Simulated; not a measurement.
# BH3 (singlet): one geometry, many settings

What do other methods and options give for BH3 (singlet) at this geometry, and how long do they take?

Method: the settings change from run to run; program: unnamed code, Gaussian basis.

16 further runs of the same task are left out: 2 for a known fault of the program, 4 that didn't finish, 10 set aside as unsound or not needed.

**1. The geometry**

The geometry is a PBE0/def2-TZVP stationary point (not a proven minimum) of the parent state, kept for this charge and spin.

4 atoms, charge 0, spin multiplicity 1.

Atoms are counted from 1 here; the program's logs count them from 0.

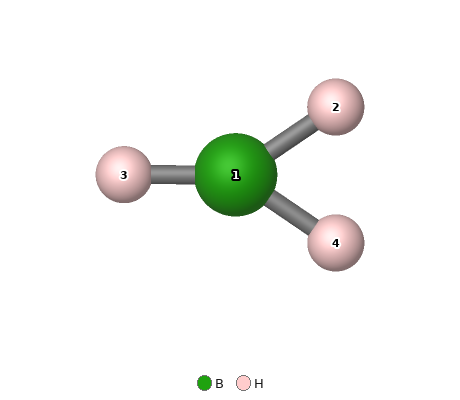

The structure; boron green, hydrogen pink; atoms are numbered from 1 in the order of the file.

As a file:

```mol
BH3
  3D, bonds by distance, orders not assigned

  4  3  0  0  0  0  0  0  0  0999 V2000
    0.0000    0.0000    0.0681 B   0  0
    0.0000    0.7178   -0.9866 H   0  0
    0.0000    0.0000    1.2424 H   0  0
    0.0000   -0.7178   -0.9866 H   0  0
  1  2  8  0
  1  3  8  0
  1  4  8  0
M  END
```

**2. CCSD(T) on RHF/aug-cc-pVDZ**

Contents of in.yaml:

```yaml
crystal:
  periodic: [false, false, false]
  atoms:
    - {symbol: B, position_ang: [0.000000, 0.000000, 0.068140]}
    - {symbol: H, position_ang: [0.000000, 0.717784, -0.986606]}
    - {symbol: H, position_ang: [0.000000, 0.000000, 1.242354]}
    - {symbol: H, position_ang: [0.000000, -0.717784, -0.986606]}
basis:
  gaussian: {orbitals: aug-cc-pVDZ}
magnetization: {spin_polarized: false}
correlation: {method: ccsd_t, electrons: outside_noble_gas}
scf: {lower_state_search: off}
```

Command:

```
$ dft run in.yaml --threads 1 --pin off --events-out ev --progress --plain --max-ram 2393MiB
```

The log of the run (excerpt; [...] marks lines left out):

```text
Functional definition: HF
  name "HF"
  cite "Fock, Z. Phys. 61, 126 (1930) doi:10.1007/BF01340294"
  parent pbe
[...]
480 factors; integrals over basis functions are off by at most 1.4e-3 eV
[...]
mean field -716.29543245 eV, -26.3233716200 hartree, gradient 2.2e-6 eV, S^2 0.000000; 0 other end points of the search recorded, 0 dependent functions left out
1 core orbitals not correlated: weight in the atoms' cores, before any rotation towards them, 1.000 or more for the frozen orbitals, at most 0.000 for the correlated occupied ones
reference -716.29543245 eV, -26.3233716200 hartree; 3, 3 occupied and 46, 46 virtual orbitals, 480 factors
second order -2.74761889 eV of doubles, -0.00000000 eV of singles
cycle   1  -3.25247514 eV  change   -5.0e-1 eV  update   4.8e-2
[...]
cycle   9  -3.43488363 eV  change    4.4e-6 eV  update   3.4e-6
perturbative correction -0.06380428 eV, -0.0023447640 hartree
Total energy: -719.79412036 eV, -26.4519460293 hartree
Checks for a lower state left out: stability, starts, cluster_reference, orbital_swaps, neighbouring_geometries, increment
```

It took 0.33 s on 1 thread of Intel Xeon Platinum 8488C, shared host.

From the report: correlation -3.4987 eV; T1 0.007; largest double amplitude 0.04.

**3. CCSDT(Q) on RHF/6-31G**

Edit in.yaml of step 2 so:

```diff
@@ -8,5 +8,5 @@
 basis:
-  gaussian: {orbitals: aug-cc-pVDZ}
+  gaussian: {orbitals: 6-31G}
 magnetization: {spin_polarized: false}
-correlation: {method: ccsd_t, electrons: outside_noble_gas}
-scf: {lower_state_search: off}
+correlation: {method: ccsdt_q, electrons: valence}
+scf: {lower_state_search: light}
```

Launched as before.

The log of the run (excerpt; [...] marks lines left out):

```text
Functional definition: HF
  name "HF"
  cite "Fock, Z. Phys. 61, 126 (1930) doi:10.1007/BF01340294"
  parent pbe
[...]
335 factors; integrals over basis functions are off by at most 9.1e-8 eV
[...]
mean field -715.78341564 eV, -26.3045553494 hartree, gradient 7.4e-6 eV, S^2 0.000000; 0 other end points of the search recorded, 0 dependent functions left out
1 core orbitals not correlated: weight in the atoms' cores, before any rotation towards them, 1.000 or more for the frozen orbitals, at most 0.000 for the correlated occupied ones
reference -715.78341564 eV, -26.3045553494 hartree; 3, 3 occupied and 11, 11 virtual orbitals, 335 factors
second order -1.61551398 eV of doubles, -0.00000000 eV of singles
cycle   1  -1.98700671 eV  change   -3.7e-1 eV  update   4.8e-2
[...]
cycle  11  -2.19069928 eV  change    1.4e-7 eV  update   4.0e-7
perturbative correction -0.00067595 eV, -0.0000248409 hartree
Total energy: -717.97479088 eV, -26.3850869041 hartree
```

Wall time 0.27 s (1 thread of Intel Xeon Platinum 8488C, shared host).

From the report: correlation -2.1914 eV; T1 0.006; largest double amplitude 0.09.

**4. BCCD(T) on RHF/6-31G**

Edit in.yaml of step 3 so:

```diff
@@ -10,3 +10,4 @@
 magnetization: {spin_polarized: false}
-correlation: {method: ccsdt_q, electrons: valence}
-scf: {lower_state_search: light}
+correlation: {method: bccd_t, electrons: all}
+scf: {omitted_lower_state_checks: [cluster_reference]}
+output: {forces: true}
```

Launched as before.

The log of the run (excerpt; [...] marks lines left out):

```text
Functional definition: HF
  name "HF"
  cite "Fock, Z. Phys. 61, 126 (1930) doi:10.1007/BF01340294"
  parent pbe
[...]
222 factors; integrals over basis functions are off by at most 3.9e-4 eV
[...]
mean field -715.78343099 eV, -26.3045559134 hartree, gradient 7.4e-6 eV, S^2 0.000000; 0 other end points of the search recorded, 0 dependent functions left out
reference -715.78343099 eV, -26.3045559134 hartree; 4, 4 occupied and 11, 11 virtual orbitals, 222 factors
second order -1.64747154 eV of doubles, -0.00000000 eV of singles
cycle   1  -2.01981031 eV  change   -3.7e-1 eV  update   4.6e-2
[...]
cycle   8  -2.18654601 eV  change    4.1e-6 eV  update   2.8e-6
perturbative correction -0.02748799 eV, -0.0010101650 hartree
[...]
Total energy: -717.99746499 eV, -26.3859201624 hartree
Atom 0 at     0.000000     0.000000     0.068140 Å, force     0.000000    -0.000000    -4.894109 eV/Å
Atom 1 at     0.000000     0.717784    -0.986606 Å, force    -0.000000     2.390749     2.308586 eV/Å
Atom 2 at     0.000000     0.000000     1.242354 Å, force     0.000000     0.000000     0.276937 eV/Å
Atom 3 at     0.000000    -0.717784    -0.986606 Å, force     0.000000    -2.390749     2.308586 eV/Å
Dipole moment:     0.000000    -0.000000     0.062022 e Å
Checks for a lower state left out: cluster_reference
```

It took 0.21 s on 1 thread of Intel Xeon Platinum 8488C, shared host.

From the report: correlation -2.2140 eV; largest double amplitude 0.08.

**5. CCSDT(Q)/B/def2-SVP**

Contents of in.yaml:

```yaml
crystal:
  periodic: [false, false, false]
  atoms:
    - {symbol: B, position_ang: [0.000000, 0.000000, 0.068140]}
    - {symbol: H, position_ang: [0.000000, 0.717784, -0.986606]}
    - {symbol: H, position_ang: [0.000000, 0.000000, 1.242354]}
    - {symbol: H, position_ang: [0.000000, -0.717784, -0.986606]}
basis:
  gaussian: {orbitals: def2-SVP}
magnetization: {spin_polarized: true, initial_magnetization: 0}
hamiltonian: {xc: {name: PBE0}, pseudopotentials: {relativity: scalar}}
correlation: {method: ccsdt_q_b, electrons: all}
```

Launched as before.

The log of the run (excerpt; [...] marks lines left out):

```text
Functional definition: PBE0
  name "PBE0"
  cite "Adamo & Barone, J. Chem. Phys. 110, 6158 (1999) doi:10.1063/1.478522"
  cite "Perdew, Burke & Ernzerhof, Phys. Rev. Lett. 77, 3865 (1996) doi:10.1103/PhysRevLett.77.3865"
  parent pbe
[...]
511 factors; integrals over basis functions are off by at most 2.4e-7 eV
[...]
mean field -720.64098934 eV, -26.4830678903 hartree, gradient 3.2e-6 eV, S^2 0.000000; 0 other end points of the search recorded, 0 dependent functions left out
reference -715.81336973 eV, -26.3056561418 hartree; 4, 4 occupied and 25, 25 virtual orbitals, 511 factors
second order -2.75230070 eV of doubles, -0.06367051 eV of singles
cycle   1  -3.26878050 eV  change   -4.6e-1 eV  update   4.8e-2
[...]
cycle  12  -3.49834423 eV  change    5.7e-7 eV  update   3.0e-7
perturbative correction -0.00174964 eV, -0.0000642982 hartree
Total energy: -719.31346360 eV, -26.4342822191 hartree
Relativity: scalar
```

Run time: 3.8 s. Hardware: 1 thread of Intel Xeon Platinum 8488C, shared host.

From the report: ⟨S²⟩ of the determinant 0.000 (pure singlet: 0.00); correlation -3.5001 eV; T1 0.009; largest double amplitude 0.06. The orbitals are Kohn-Sham ones, so correlation energy and T1 don't compare with those on Hartree-Fock orbitals.

**6. CCSDT(Q)/B on UHF/def2-SVPD**

Edit in.yaml of step 5 so:

```diff
@@ -8,5 +8,6 @@
 basis:
-  gaussian: {orbitals: def2-SVP}
+  gaussian: {orbitals: def2-SVPD}
 magnetization: {spin_polarized: true, initial_magnetization: 0}
-hamiltonian: {xc: {name: PBE0}, pseudopotentials: {relativity: scalar}}
-correlation: {method: ccsdt_q_b, electrons: all}
+correlation: {method: ccsdt_q_b, electrons: outside_noble_gas}
+accuracy: high
+scf: {omitted_lower_state_checks: [cluster_reference]}
```

The command is unchanged.

The log of the run (excerpt; [...] marks lines left out):

```text
Functional definition: HF
  name "HF"
  cite "Fock, Z. Phys. 61, 126 (1930) doi:10.1007/BF01340294"
  parent pbe
[...]
847 factors; integrals over basis functions are off by at most 3.1e-9 eV
[...]
mean field -715.73544813 eV, -26.3027925760 hartree, gradient 3.9e-8 eV, S^2 0.000000; 0 other end points of the search recorded, 0 dependent functions left out
1 core orbitals not correlated: weight in the atoms' cores, before any rotation towards them, 1.000 or more for the frozen orbitals, at most 0.000 for the correlated occupied ones
reference -715.73544813 eV, -26.3027925760 hartree; 3, 3 occupied and 40, 40 virtual orbitals, 847 factors
second order -2.76071781 eV of doubles, -0.00000000 eV of singles
cycle   1  -3.25545450 eV  change   -4.9e-1 eV  update   5.2e-2
[...]
cycle  20  -3.51048500 eV  change  -2.0e-10 eV  update  3.7e-10
perturbative correction -0.00168904 eV, -0.0000620710 hartree
Total energy: -719.24762217 eV, -26.4318625914 hartree
Checks for a lower state left out: cluster_reference
```

It took 18 s on 1 thread of Intel Xeon Platinum 8488C, shared host; peak memory 0.36 GiB.

From the report: ⟨S²⟩ of the determinant 0.000 (pure singlet: 0.00); correlation -3.5122 eV; T1 0.007; largest double amplitude 0.04.

**7. The runs in one table**

Where basis and cores are those of an earlier RCCSDT(Q)/aug-cc-pVDZ run (-719.8097 eV), and the state is the same kind, the miss against it is given.

```
                                                 level         correlated  functions  energy (eV)  from RCCSDT(Q) (meV)    time
                            CCSD(T) on RHF/aug-cc-pVDZ  outside noble gas         50    -719.7941                  15.6  0.33 s
                                 CCSDT(Q) on RHF/6-31G            valence         15    -717.9748                        0.27 s
                                  BCCD(T) on RHF/6-31G                all         15    -717.9975                        0.21 s
CCSDT(Q)/B/def2-SVP (on PBE0 orbitals, relativity set)                all         29    -719.3135                         3.8 s
                           CCSDT(Q)/B on UHF/def2-SVPD  outside noble gas         44    -719.2476                          18 s
```

**8. What came out**

| quantity | value |
| --- | --- |
| runs | 5 |
| quickest | BCCD(T) on RHF/6-31G, 0.21 s |
| slowest | CCSDT(Q)/B on UHF/def2-SVPD, 18 s |

Total energies in different bases, with other cores or another treatment of relativity can't be set against each other. CCSDT(Q)/B on UHF/def2-SVPD took 83 times as long as BCCD(T) on RHF/6-31G; the jobs differ in more than the method.
